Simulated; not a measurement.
Molecular dynamics, with input and output: C₃H₇BCl₂O (part 1 of 2)

The run: molecular dynamics of C₃H₇BCl₂O. Method and program: RKS revPBE/def2-SVP.

The geometry comes from this level: PBE0-D4/def2-TZVP. Figures and captions count atoms from 1; the log counts them from 0 in places.

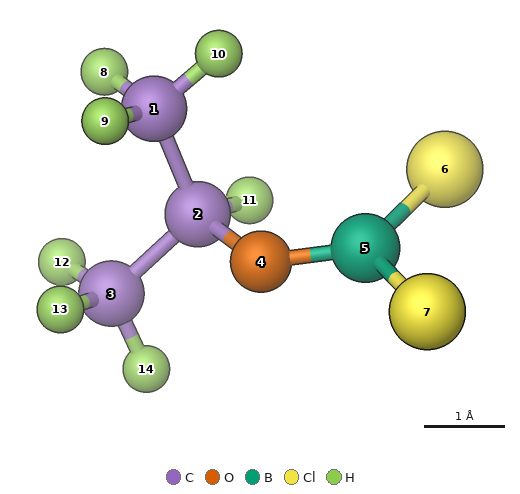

*The structure as given in the input (ball-and-stick view, seen at a tilt; atoms are numbered from 1 in the order of the input).*

Bond lengths as drawn: B–Cl 1.75 to 1.77 Å, B–O 1.33 Å, C–C 1.51 Å, C–H 1.09 Å and C–O 1.44 Å.

## Input file
```yaml
crystal:
  periodic: [false, false, false]
  atoms:
    - {symbol: C, position_ang: [-0.116225, 0.172459, 1.472901]}
    - {symbol: C, position_ang: [-0.056578, -0.354847, 0.057349]}
    - {symbol: C, position_ang: [1.089490, -1.310495, -0.173670]}
    - {symbol: O, position_ang: [0.129127, 0.752610, -0.840496]}
    - {symbol: B, position_ang: [-0.842715, 1.444383, -1.425451]}
    - {symbol: Cl, position_ang: [-2.555713, 1.078959, -1.205634]}
    - {symbol: Cl, position_ang: [-0.400337, 2.783104, -2.469274]}
    - {symbol: H, position_ang: [-0.239477, -0.653644, 2.176258]}
    - {symbol: H, position_ang: [0.806031, 0.703287, 1.719559]}
    - {symbol: H, position_ang: [-0.958189, 0.855703, 1.598413]}
    - {symbol: H, position_ang: [-1.003698, -0.841868, -0.193752]}
    - {symbol: H, position_ang: [0.983733, -2.184119, 0.472632]}
    - {symbol: H, position_ang: [2.042203, -0.825925, 0.050690]}
    - {symbol: H, position_ang: [1.109449, -1.648708, -1.210825]}
basis:
  gaussian: {orbitals: def2-SVP}
hamiltonian: {xc: {name: revPBE}}
md: {timestep: 0.5 fs, n_steps: 50, ensemble: nve, temperature: 1000, initial_velocities: maxwell_boltzmann, seed: 139}
```

Machine: 4 threads of Intel Xeon, 15 GiB of memory available, shared host.

Command:
```bash
dft run in.yaml --threads 4 --pin off --events-out ev --progress --plain --max-ram 11315MiB
```

## Output
```
Functional definition: revPBE
  name "revPBE"
  cite "Zhang & Yang, Phys. Rev. Lett. 80, 890 (1998) doi:10.1103/PhysRevLett.80.890"
  cite "Perdew, Burke & Ernzerhof, Phys. Rev. Lett. 77, 3865 (1996) doi:10.1103/PhysRevLett.77.3865"
  parameter kappa = 1.245
  parameter beta = 0.06672455060314922
  exchange = pbe_x(kappa = kappa, mu = beta*pi^2/3)
  correlation = pbe_c(beta = beta)
1567 factors; their error is unknown
mean field evaluation 1: about -30968.0298 eV, gradient 6.8e1 eV
mean field evaluation 2: about -30939.4404 eV, gradient 1.3e2 eV
mean field evaluation 4: about -30979.0091 eV, gradient 6.7e0 eV
mean field evaluation 8: about -30979.1043 eV, gradient 1.9e-1 eV
mean field evaluation 16: about -30979.0300 eV, gradient 3.0e-4 eV
mean field -30979.03001493 eV, -1138.4583547081 hartree, gradient 4.1e-5 eV, S^2 0.000000; 0 other end points of the search recorded, 0 dependent functions left out
the calculation of the forces begins
reference -30979.03005998 eV, -1138.4583563636 hartree; 36, 36 occupied and 105, 105 virtual orbitals, 1567 factors
md step     0: t =     0.00 fs  T =  1000.0 K  F+E_penalty+E_count = -30979.03001493 eV  E_kin = 1.551120 eV  conserved = -30977.47889495 eV  (29 SCF iters)
these checks for a lower state are left out or cut short: starts, cluster_reference, orbital_swaps, neighbouring_geometries, increment
1567 factors; their error is unknown
mean field -30979.02140071 eV, -1138.4580381413 hartree, gradient 1.6e-5 eV, S^2 0.000000; 0 other end points of the search recorded, 0 dependent functions left out
the calculation of the forces begins
reference -30979.02144575 eV, -1138.4580397963 hartree; 36, 36 occupied and 105, 105 virtual orbitals, 1567 factors
md step     1: t =     0.50 fs  T =   994.6 K  F+E_penalty+E_count = -30979.02140071 eV  E_kin = 1.542815 eV  conserved = -30977.47858616 eV  (31 SCF iters)
[... from here on the SCF iterations and repeated set-up lines of each step are left out, up to the last step ...]
md step     2: t =     1.00 fs  T =   960.3 K  F+E_penalty+E_count = -30978.96726659 eV  E_kin = 1.489523 eV  conserved = -30977.47774397 eV  (31 SCF iters)
md step     3: t =     1.50 fs  T =   904.5 K  F+E_penalty+E_count = -30978.87968069 eV  E_kin = 1.402947 eV  conserved = -30977.47673409 eV  (31 SCF iters)
md step     4: t =     2.00 fs  T =   836.9 K  F+E_penalty+E_count = -30978.77395488 eV  E_kin = 1.298156 eV  conserved = -30977.47579872 eV  (31 SCF iters)
md step     5: t =     2.50 fs  T =   767.0 K  F+E_penalty+E_count = -30978.66473242 eV  E_kin = 1.189688 eV  conserved = -30977.47504399 eV  (31 SCF iters)
md step     6: t =     3.00 fs  T =   702.4 K  F+E_penalty+E_count = -30978.56407366 eV  E_kin = 1.089580 eV  conserved = -30977.47449334 eV  (31 SCF iters)
md step     7: t =     3.50 fs  T =   649.0 K  F+E_penalty+E_count = -30978.48085352 eV  E_kin = 1.006705 eV  conserved = -30977.47414902 eV  (31 SCF iters)
md step     8: t =     4.00 fs  T =   610.3 K  F+E_penalty+E_count = -30978.42060256 eV  E_kin = 0.946577 eV  conserved = -30977.47402528 eV  (31 SCF iters)
md step     9: t =     4.50 fs  T =   587.4 K  F+E_penalty+E_count = -30978.38524239 eV  E_kin = 0.911084 eV  conserved = -30977.47415856 eV  (31 SCF iters)
md step    10: t =     5.00 fs  T =   579.0 K  F+E_penalty+E_count = -30978.37260623 eV  E_kin = 0.898025 eV  conserved = -30977.47458103 eV  (31 SCF iters)
md step    11: t =     5.50 fs  T =   580.8 K  F+E_penalty+E_count = -30978.37611622 eV  E_kin = 0.900843 eV  conserved = -30977.47527346 eV  (32 SCF iters)
md step    12: t =     6.00 fs  T =   586.2 K  F+E_penalty+E_count = -30978.38532982 eV  E_kin = 0.909226 eV  conserved = -30977.47610429 eV  (32 SCF iters)
md step    13: t =     6.50 fs  T =   587.6 K  F+E_penalty+E_count = -30978.38822992 eV  E_kin = 0.911445 eV  conserved = -30977.47678444 eV  (32 SCF iters)
md step    14: t =     7.00 fs  T =   579.5 K  F+E_penalty+E_count = -30978.37578921 eV  E_kin = 0.898880 eV  conserved = -30977.47690927 eV  (32 SCF iters)
md step    15: t =     7.50 fs  T =   562.0 K  F+E_penalty+E_count = -30978.34792893 eV  E_kin = 0.871749 eV  conserved = -30977.47617950 eV  (32 SCF iters)
md step    16: t =     8.00 fs  T =   543.3 K  F+E_penalty+E_count = -30978.31741902 eV  E_kin = 0.842652 eV  conserved = -30977.47476695 eV  (32 SCF iters)
md step    17: t =     8.50 fs  T =   537.1 K  F+E_penalty+E_count = -30978.30657223 eV  E_kin = 0.833094 eV  conserved = -30977.47347821 eV  (32 SCF iters)
md step    18: t =     9.00 fs  T =   555.5 K  F+E_penalty+E_count = -30978.33498778 eV  E_kin = 0.861709 eV  conserved = -30977.47327877 eV  (31 SCF iters)
md step    19: t =     9.50 fs  T =   600.3 K  F+E_penalty+E_count = -30978.40556040 eV  E_kin = 0.931131 eV  conserved = -30977.47442891 eV  (31 SCF iters)
md step    20: t =    10.00 fs  T =   660.5 K  F+E_penalty+E_count = -30978.50078781 eV  E_kin = 1.024567 eV  conserved = -30977.47622046 eV  (31 SCF iters)
md step    21: t =    10.50 fs  T =   719.0 K  F+E_penalty+E_count = -30978.59292292 eV  E_kin = 1.115263 eV  conserved = -30977.47766010 eV  (31 SCF iters)
md step    22: t =    11.00 fs  T =   761.0 K  F+E_penalty+E_count = -30978.65863838 eV  E_kin = 1.180410 eV  conserved = -30977.47822866 eV  (31 SCF iters)
md step    23: t =    11.50 fs  T =   779.6 K  F+E_penalty+E_count = -30978.68729922 eV  E_kin = 1.209283 eV  conserved = -30977.47801669 eV  (30 SCF iters)
md step    24: t =    12.00 fs  T =   775.5 K  F+E_penalty+E_count = -30978.68033886 eV  E_kin = 1.202937 eV  conserved = -30977.47740202 eV  (30 SCF iters)
md step    25: t =    12.50 fs  T =   753.8 K  F+E_penalty+E_count = -30978.64600519 eV  E_kin = 1.169285 eV  conserved = -30977.47671992 eV  (30 SCF iters)
md step    26: t =    13.00 fs  T =   720.9 K  F+E_penalty+E_count = -30978.59430676 eV  E_kin = 1.118175 eV  conserved = -30977.47613144 eV  (30 SCF iters)
md step    27: t =    13.50 fs  T =   682.5 K  F+E_penalty+E_count = -30978.53431668 eV  E_kin = 1.058657 eV  conserved = -30977.47565923 eV  (31 SCF iters)
md step    28: t =    14.00 fs  T =   643.6 K  F+E_penalty+E_count = -30978.47354489 eV  E_kin = 0.998271 eV  conserved = -30977.47527365 eV  (31 SCF iters)
md step    29: t =    14.50 fs  T =   608.1 K  F+E_penalty+E_count = -30978.41816032 eV  E_kin = 0.943195 eV  conserved = -30977.47496541 eV  (31 SCF iters)
md step    30: t =    15.00 fs  T =   579.1 K  F+E_penalty+E_count = -30978.37301215 eV  E_kin = 0.898241 eV  conserved = -30977.47477147 eV  (31 SCF iters)
md step    31: t =    15.50 fs  T =   558.5 K  F+E_penalty+E_count = -30978.34103821 eV  E_kin = 0.866275 eV  conserved = -30977.47476309 eV  (30 SCF iters)
md step    32: t =    16.00 fs  T =   546.2 K  F+E_penalty+E_count = -30978.32222719 eV  E_kin = 0.847217 eV  conserved = -30977.47500997 eV  (31 SCF iters)
md step    33: t =    16.50 fs  T =   539.7 K  F+E_penalty+E_count = -30978.31267816 eV  E_kin = 0.837147 eV  conserved = -30977.47553151 eV  (31 SCF iters)
md step    34: t =    17.00 fs  T =   534.0 K  F+E_penalty+E_count = -30978.30450290 eV  E_kin = 0.828261 eV  conserved = -30977.47624238 eV  (32 SCF iters)
md step    35: t =    17.50 fs  T =   522.5 K  F+E_penalty+E_count = -30978.28737513 eV  E_kin = 0.810466 eV  conserved = -30977.47690879 eV  (32 SCF iters)
md step    36: t =    18.00 fs  T =   499.7 K  F+E_penalty+E_count = -30978.25227887 eV  E_kin = 0.775111 eV  conserved = -30977.47716744 eV  (32 SCF iters)
md step    37: t =    18.50 fs  T =   464.4 K  F+E_penalty+E_count = -30978.19697765 eV  E_kin = 0.720294 eV  conserved = -30977.47668346 eV  (32 SCF iters)
md step    38: t =    19.00 fs  T =   422.4 K  F+E_penalty+E_count = -30978.13064858 eV  E_kin = 0.655190 eV  conserved = -30977.47545851 eV  (30 SCF iters)
md step    39: t =    19.50 fs  T =   386.3 K  F+E_penalty+E_count = -30978.07320215 eV  E_kin = 0.599140 eV  conserved = -30977.47406219 eV  (32 SCF iters)
md step    40: t =    20.00 fs  T =   369.4 K  F+E_penalty+E_count = -30978.04637747 eV  E_kin = 0.572994 eV  conserved = -30977.47338394 eV  (32 SCF iters)
md step    41: t =    20.50 fs  T =   378.3 K  F+E_penalty+E_count = -30978.06065319 eV  E_kin = 0.586750 eV  conserved = -30977.47390338 eV  (32 SCF iters)
md step    42: t =    21.00 fs  T =   408.2 K  F+E_penalty+E_count = -30978.10833028 eV  E_kin = 0.633098 eV  conserved = -30977.47523270 eV  (32 SCF iters)
md step    43: t =    21.50 fs  T =   446.5 K  F+E_penalty+E_count = -30978.16904680 eV  E_kin = 0.692531 eV  conserved = -30977.47651568 eV  (31 SCF iters)
md step    44: t =    22.00 fs  T =   480.4 K  F+E_penalty+E_count = -30978.22226987 eV  E_kin = 0.745102 eV  conserved = -30977.47716743 eV  (31 SCF iters)
md step    45: t =    22.50 fs  T =   502.3 K  F+E_penalty+E_count = -30978.25633417 eV  E_kin = 0.779173 eV  conserved = -30977.47716075 eV  (31 SCF iters)
md step    46: t =    23.00 fs  T =   511.1 K  F+E_penalty+E_count = -30978.26950711 eV  E_kin = 0.792709 eV  conserved = -30977.47679773 eV  (31 SCF iters)
md step    47: t =    23.50 fs  T =   509.0 K  F+E_penalty+E_count = -30978.26595548 eV  E_kin = 0.789583 eV  conserved = -30977.47637265 eV  (31 SCF iters)
md step    48: t =    24.00 fs  T =   499.9 K  F+E_penalty+E_count = -30978.25143167 eV  E_kin = 0.775420 eV  conserved = -30977.47601180 eV  (32 SCF iters)
md step    49: t =    24.50 fs  T =   487.1 K  F+E_penalty+E_count = -30978.23120213 eV  E_kin = 0.755499 eV  conserved = -30977.47570271 eV  (32 SCF iters)
these checks for a lower state are left out or cut short: starts, cluster_reference, orbital_swaps, neighbouring_geometries, increment
1567 factors; their error is unknown
mean field -30978.20999575 eV, -1138.4282195590 hartree, gradient 1.5e-5 eV, S^2 0.000000; 0 other end points of the search recorded, 0 dependent functions left out
the calculation of the forces begins
reference -30978.21004276 eV, -1138.4282212864 hartree; 36, 36 occupied and 105, 105 virtual orbitals, 1567 factors
1567 factors; their error is unknown
mean field evaluation 416: about -30937.8426 eV, gradient 1.3e2 eV
mean field -30978.20999575 eV, -1138.4282195590 hartree, gradient 2.2e-5 eV, S^2 0.000000; 1 other end points of the search recorded, 0 dependent functions left out
the calculation of the forces begins
reference -30978.21004276 eV, -1138.4282212864 hartree; 36, 36 occupied and 105, 105 virtual orbitals, 1567 factors
md step    50: t =    25.00 fs  T =   473.6 K  F+E_penalty+E_count = -30978.20999575 eV  E_kin = 0.734599 eV  conserved = -30977.47539675 eV  (30 SCF iters)
```

Time and hardware: the run behind this (14 atoms in its input) needed 46 s of wall time on 4 threads of Intel Xeon 6975P-C. The machine was shared, and the program was a development build.
